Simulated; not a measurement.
**LiMgH (singlet): one geometry, many settings at distance Li1–Mg2 = 3.489 Å**

What do other methods and options give for LiMgH (singlet) at this geometry, and how long do they take?

The runs use an electronic-structure code, Gaussian basis; the settings change from run to run.

39 further runs of the same task are left out: 22 for a known fault of the program, 9 that didn't finish, 8 set aside as unsound or not needed. Runs told in other sessions of the task aren't counted.

### Step 1. What is computed

The geometry derives from a PBE0/def2-TZVP stationary point (not a proven minimum). One bond is set to the value named and the two fragments are kept rigid.

3 atoms, charge 0, spin multiplicity 1.

Atoms are counted from 1 here; the program's logs count them from 0.

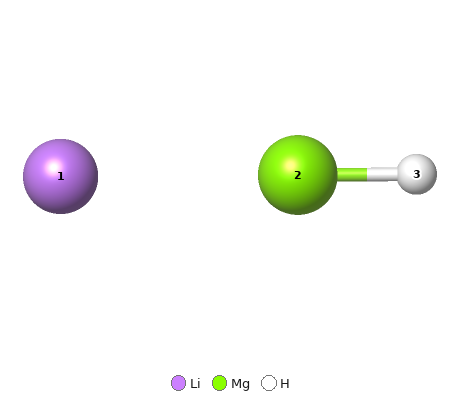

The geometry (lithium purple, magnesium green, hydrogen white); atoms are numbered from 1 in the order of the file.

### Step 2. CCSDT(Q)/B on RHF/def2-SVP

File in.yaml:

```yaml
crystal:
  periodic: [false, false, false]
  atoms:
    - {symbol: Li, position_ang: [0.000000, 0.000000, 2.908100]}
    - {symbol: Mg, position_ang: [0.000000, 0.000000, -0.580900]}
    - {symbol: H, position_ang: [0.000000, 0.000000, -2.327200]}
basis:
  gaussian: {orbitals: def2-SVP}
magnetization: {spin_polarized: false}
correlation: {method: ccsdt_q_b, electrons: outside_noble_gas}
accuracy: high
output: {forces: true}
```

Launch:

```sh
> dft run in.yaml --threads 1 --pin off --events-out ev --progress --plain --max-ram 2393MiB
```

The log of the run:

```text
Functional definition: HF
  name "HF"
  cite "Fock, Z. Phys. 61, 126 (1930) doi:10.1007/BF01340294"
  parent pbe
  exchange = exact_x
  correlation = 0
619 factors; integrals over basis functions are off by at most 3.5e-9 eV
mean field evaluation 1: about -5646.2396 eV, gradient 6.9e0 eV
mean field evaluation 2: about -5646.2504 eV, gradient 6.9e0 eV
mean field evaluation 4: about -5646.8140 eV, gradient 4.3e-1 eV
mean field evaluation 8: about -5646.8166 eV, gradient 3.0e-4 eV
mean field evaluation 16: about -5646.8014 eV, gradient 4.8e-2 eV
mean field -5646.81655147 eV, -207.5166807167 hartree, gradient 5.2e-8 eV, S^2 0.000000; 0 other end points of the search recorded, 0 dependent functions left out; unrestricted orbitals would lower it
6 core orbitals not correlated: weight in the atoms' cores, before any rotation towards them, 1.000 or more for the frozen orbitals, at most 0.000 for the correlated occupied ones
reference -5646.81655147 eV, -207.5166807167 hartree; 2, 2 occupied and 24, 24 virtual orbitals, 619 factors
second order -1.13346413 eV of doubles, -0.00000000 eV of singles
cycle   1  -1.43451187 eV  change   -3.0e-1 eV  update   7.2e-2
cycle   2  -1.63238777 eV  change   -2.0e-1 eV  update   3.5e-2
cycle   3  -1.64125584 eV  change   -8.9e-3 eV  update   1.1e-2
cycle   4  -1.64527019 eV  change   -4.0e-3 eV  update   6.1e-3
cycle   5  -1.64772930 eV  change   -2.5e-3 eV  update   3.0e-3
cycle   6  -1.64771621 eV  change    1.3e-5 eV  update   1.5e-3
cycle   7  -1.64750011 eV  change    2.2e-4 eV  update   6.4e-4
cycle   8  -1.64771673 eV  change   -2.2e-4 eV  update   3.1e-4
cycle   9  -1.64777618 eV  change   -5.9e-5 eV  update   1.4e-4
cycle  10  -1.64769776 eV  change    7.8e-5 eV  update   5.9e-5
cycle  11  -1.64769472 eV  change    3.0e-6 eV  update   2.8e-5
cycle  12  -1.64769099 eV  change    3.7e-6 eV  update   1.3e-5
cycle  13  -1.64769670 eV  change   -5.7e-6 eV  update   6.1e-6
cycle  14  -1.64769866 eV  change   -2.0e-6 eV  update   2.3e-6
cycle  15  -1.64769822 eV  change    4.4e-7 eV  update   9.3e-7
cycle  16  -1.64769775 eV  change    4.7e-7 eV  update   4.3e-7
cycle  17  -1.64769762 eV  change    1.3e-7 eV  update   1.7e-7
cycle  18  -1.64769762 eV  change    3.7e-9 eV  update   8.5e-8
cycle  19  -1.64769764 eV  change   -2.3e-8 eV  update   4.7e-8
cycle  20  -1.64769767 eV  change   -2.8e-8 eV  update   2.6e-8
cycle  21  -1.64769769 eV  change   -1.9e-8 eV  update   2.9e-8
cycle  22  -1.64769771 eV  change   -1.6e-8 eV  update   1.4e-8
cycle  23  -1.64769771 eV  change   -5.2e-9 eV  update   7.9e-9
cycle  24  -1.64769771 eV  change    1.0e-9 eV  update   3.4e-9
cycle  25  -1.64769771 eV  change    1.5e-9 eV  update   1.7e-9
cycle  26  -1.64769771 eV  change   8.2e-10 eV  update  8.5e-10
cycle  27  -1.64769771 eV  change  -3.2e-11 eV  update  3.4e-10
perturbative correction -0.00092134 eV, -0.0000338585 hartree
the calculation of the forces begins
Total energy: -5648.46517051 eV, -207.5772663491 hartree
Atom 0 at     0.000000     0.000000     2.908100 Å, force    -0.000000    -0.000000    -0.725945 eV/Å
Atom 1 at     0.000000     0.000000    -0.580900 Å, force     0.000000     0.000000     0.678646 eV/Å
Atom 2 at     0.000000     0.000000    -2.327200 Å, force    -0.000000     0.000000     0.047299 eV/Å
Dipole moment:    -0.000000     0.000000     1.294040 e Å
```

Run time: 2.7 s. Hardware: 1 thread of Arm Neoverse V2, shared host.

From the report: correlation -1.6486 eV; T1 0.019; largest double amplitude 0.11.

### Step 3. CISD/def2-SVP

in.yaml: that of step 2 with these lines changed.

```diff
@@ -8,5 +8,2 @@
   gaussian: {orbitals: def2-SVP}
-magnetization: {spin_polarized: false}
-correlation: {method: ccsdt_q_b, electrons: outside_noble_gas}
-accuracy: high
-output: {forces: true}
+correlation: {active_space: {ras: {orbitals: [7, 0, 24], electrons: 14, max_holes: 2, max_particles: 2}, fixed_orbitals: true}}
```

The command is unchanged.

The log of the run:

```text
Functional definition: HF
  name "HF"
  cite "Fock, Z. Phys. 61, 126 (1930) doi:10.1007/BF01340294"
  parent pbe
  exchange = exact_x
  correlation = 0
324 factors; integrals over basis functions are off by at most 6.5e-4 eV
mean field evaluation 1: about -5646.2396 eV, gradient 6.9e0 eV
mean field evaluation 2: about -5646.2503 eV, gradient 6.9e0 eV
mean field evaluation 4: about -5646.8139 eV, gradient 4.3e-1 eV
mean field evaluation 8: about -5646.8165 eV, gradient 3.0e-4 eV
mean field -5646.81646173 eV, -207.5166774189 hartree, gradient 3.4e-6 eV, S^2 0.000000; 0 other end points of the search recorded, 0 dependent functions left out
reference -5646.81646173 eV, -207.5166774189 hartree; 8, 8 occupied and 24, 24 virtual orbitals, 324 factors
state -5648.59870015 eV, -207.5821734727 hartree
Total energy: -5648.59870015 eV, -207.5821734727 hartree
```

Wall time 0.72 s (1 thread of Arm Neoverse V2, shared host).

From the report: 11,675 determinants.

### Step 4. CCSDT/def2-mTZVP

File in.yaml:

```yaml
crystal:
  periodic: [false, false, false]
  atoms:
    - {symbol: Li, position_ang: [0.000000, 0.000000, 2.908100]}
    - {symbol: Mg, position_ang: [0.000000, 0.000000, -0.580900]}
    - {symbol: H, position_ang: [0.000000, 0.000000, -2.327200]}
basis:
  gaussian: {orbitals: def2-mTZVP}
magnetization: {spin_polarized: true, initial_magnetization: 0}
hamiltonian: {xc: {name: PBE0}}
correlation: {method: ccsdt, electrons: all}
```

Same command.

The log of the run:

```text
Functional definition: PBE0
  name "PBE0"
  cite "Adamo & Barone, J. Chem. Phys. 110, 6158 (1999) doi:10.1063/1.478522"
  cite "Perdew, Burke & Ernzerhof, Phys. Rev. Lett. 77, 3865 (1996) doi:10.1103/PhysRevLett.77.3865"
  parent pbe
  parameter a = 0.25
  parameter kappa = 0.804
  parameter beta = 0.06672455060314922
  exchange = (1 - a)*pbe_x(kappa = kappa, mu = beta*pi^2/3) + a*exact_x
  correlation = pbe_c(beta = beta)
441 factors; integrals over basis functions are off by at most 2.0e-7 eV
mean field evaluation 1: about -5659.2532 eV, gradient 8.2e0 eV
mean field evaluation 2: about -5659.2464 eV, gradient 8.2e0 eV
mean field evaluation 4: about -5660.1501 eV, gradient 1.3e0 eV
mean field evaluation 8: about -5660.1855 eV, gradient 9.2e-3 eV
mean field evaluation 16: about -5660.0933 eV, gradient 7.5e-1 eV
mean field -5660.18546443 eV, -208.0079792063 hartree, gradient 9.8e-6 eV, S^2 0.000000; 2 other end points of the search recorded, 0 dependent functions left out
reference -5648.40251308 eV, -207.5749637309 hartree; 8, 8 occupied and 17, 17 virtual orbitals, 441 factors
second order -3.20425000 eV of doubles, -0.13274141 eV of singles
cycle   1  -3.53987171 eV  change   -2.1e-1 eV  update   6.7e-2
cycle   2  -3.74890923 eV  change   -2.1e-1 eV  update   3.6e-2
cycle   3  -3.79207534 eV  change   -4.3e-2 eV  update   2.1e-2
cycle   4  -3.78115754 eV  change    1.1e-2 eV  update   1.0e-2
cycle   5  -3.78675000 eV  change   -5.6e-3 eV  update   5.4e-3
cycle   6  -3.79025138 eV  change   -3.5e-3 eV  update   2.1e-3
cycle   7  -3.78968454 eV  change    5.7e-4 eV  update   8.6e-4
cycle   8  -3.78940637 eV  change    2.8e-4 eV  update   3.4e-4
cycle   9  -3.78951902 eV  change   -1.1e-4 eV  update   1.2e-4
cycle  10  -3.78952055 eV  change   -1.5e-6 eV  update   4.8e-5
cycle  11  -3.78953549 eV  change   -1.5e-5 eV  update   2.1e-5
cycle  12  -3.78953376 eV  change    1.7e-6 eV  update   8.5e-6
cycle  13  -3.78952920 eV  change    4.6e-6 eV  update   4.3e-6
cycle  14  -3.78953095 eV  change   -1.8e-6 eV  update   2.1e-6
cycle  15  -3.78953160 eV  change   -6.5e-7 eV  update   7.8e-7
Total energy: -5652.19204468 eV, -207.7142264485 hartree
```

It took 4.1 s on 1 thread of Arm Neoverse V2, shared host.

From the report: ⟨S²⟩ of the determinant 0.000 (pure singlet: 0.00); correlation -3.7895 eV; T1 0.012; largest double amplitude 0.19. The orbitals are Kohn-Sham ones, so correlation energy and T1 don't compare with those on Hartree-Fock orbitals.

### Step 5. CCSDT(Q)/B on RHF/cc-pVDZ

File in.yaml:

```yaml
crystal:
  periodic: [false, false, false]
  atoms:
    - {symbol: Li, position_ang: [0.000000, 0.000000, 2.908100]}
    - {symbol: Mg, position_ang: [0.000000, 0.000000, -0.580900]}
    - {symbol: H, position_ang: [0.000000, 0.000000, -2.327200]}
basis:
  gaussian: {orbitals: cc-pVDZ}
magnetization: {spin_polarized: false}
correlation: {method: ccsdt_q_b, electrons: valence}
```

Same command.

The log of the run:

```text
Functional definition: HF
  name "HF"
  cite "Fock, Z. Phys. 61, 126 (1930) doi:10.1007/BF01340294"
  parent pbe
  exchange = exact_x
  correlation = 0
643 factors; integrals over basis functions are off by at most 2.3e-7 eV
mean field evaluation 1: about -5648.3420 eV, gradient 6.8e0 eV
mean field evaluation 2: about -5648.3646 eV, gradient 6.9e0 eV
mean field evaluation 4: about -5648.9226 eV, gradient 4.7e-1 eV
mean field evaluation 8: about -5648.9255 eV, gradient 2.4e-4 eV
mean field evaluation 16: about -5648.9255 eV, gradient 2.8e-6 eV
mean field -5648.92553958 eV, -207.5941846004 hartree, gradient 2.8e-6 eV, S^2 0.000000; 0 other end points of the search recorded, 0 dependent functions left out; unrestricted orbitals would lower it
1 core orbitals not correlated: weight in the atoms' cores, before any rotation towards them, 1.000 or more for the frozen orbitals, at most 0.000 for the correlated occupied ones
reference -5648.92553958 eV, -207.5941846004 hartree; 7, 7 occupied and 29, 29 virtual orbitals, 643 factors
second order -1.30513390 eV of doubles, -0.00000000 eV of singles
cycle   1  -1.60170062 eV  change   -3.0e-1 eV  update   7.1e-2
cycle   2  -1.80728505 eV  change   -2.1e-1 eV  update   3.5e-2
cycle   3  -1.81619816 eV  change   -8.9e-3 eV  update   1.3e-2
cycle   4  -1.82077039 eV  change   -4.6e-3 eV  update   7.5e-3
cycle   5  -1.82394289 eV  change   -3.2e-3 eV  update   3.8e-3
cycle   6  -1.82425591 eV  change   -3.1e-4 eV  update   2.0e-3
cycle   7  -1.82390671 eV  change    3.5e-4 eV  update   8.5e-4
cycle   8  -1.82408021 eV  change   -1.7e-4 eV  update   4.2e-4
cycle   9  -1.82417142 eV  change   -9.1e-5 eV  update   1.8e-4
cycle  10  -1.82410456 eV  change    6.7e-5 eV  update   8.2e-5
cycle  11  -1.82409991 eV  change    4.6e-6 eV  update   4.1e-5
cycle  12  -1.82409343 eV  change    6.5e-6 eV  update   1.6e-5
cycle  13  -1.82409476 eV  change   -1.3e-6 eV  update   8.5e-6
cycle  14  -1.82409933 eV  change   -4.6e-6 eV  update   4.3e-6
cycle  15  -1.82409961 eV  change   -2.8e-7 eV  update   1.6e-6
perturbative correction -0.00117348 eV, -0.0000431245 hartree
Total energy: -5650.75081267 eV, -207.6612621492 hartree
```

Wall time 7 s (1 thread of Arm Neoverse V2, shared host).

From the report: correlation -1.8253 eV; T1 0.011; largest double amplitude 0.10.

### Step 6. All runs side by side

```
                              level         correlated  functions  energy (eV)    time
         CCSDT(Q)/B on RHF/def2-SVP  outside noble gas         32   -5648.4652   2.7 s
                      CISD/def2-SVP            valence         32   -5648.5987  0.72 s
CCSDT/def2-mTZVP (on PBE0 orbitals)                all         25   -5652.1920   4.1 s
          CCSDT(Q)/B on RHF/cc-pVDZ            valence         37   -5650.7508     7 s
```

### Step 7. Results

```
quantity                           value
    runs                               4
quickest           CISD/def2-SVP, 0.72 s
 slowest  CCSDT(Q)/B on RHF/cc-pVDZ, 7 s
```

Total energies in different bases, with other cores or another treatment of relativity can't be set against each other. CCSDT(Q)/B on RHF/cc-pVDZ took 10 times as long as CISD/def2-SVP; the jobs differ in more than the method.
